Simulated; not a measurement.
# Electron bands of NaFeO₂ by spin

NaFeO₂ (space group R3̄m, No. 166); a = 3.036 Å and c = 16.084 Å. A PBEsol+U calculation by the program (a plane-wave cutoff of 420 eV and 12 × 12 × 12 k-points). The cell of 4 atoms carries a moment of 5.00 μB. Zero is the Fermi level, the same for both spins.

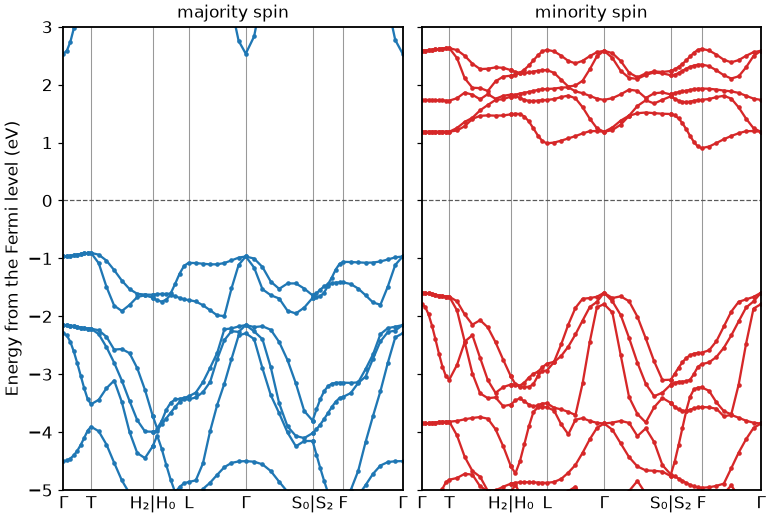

The majority spin has a gap of 3.44 eV at the Fermi level on these lines, from −0.91 to 2.54 eV. The minority spin has a gap of 2.50 eV at the Fermi level on these lines, from −1.59 to 0.91 eV. The bands are those of this one magnetic state; whether another order of the moments lies lower isn't tested here.

Measured cost of the runs behind these results (PBEsol+U, spin-polarised, NaFeO2, 4 atoms, k-mesh 12×12×12, cutoff 420 eV), all on 2 threads of AMD EPYC 9R45 (Zen 5), shared host:

| run | dense mesh | wall time |
| --- | --- | --- |
| cell relaxation | – | 12 s |
| SCF, dense-mesh levels and bands, from a saved state | 18×18×18 | 11 s |
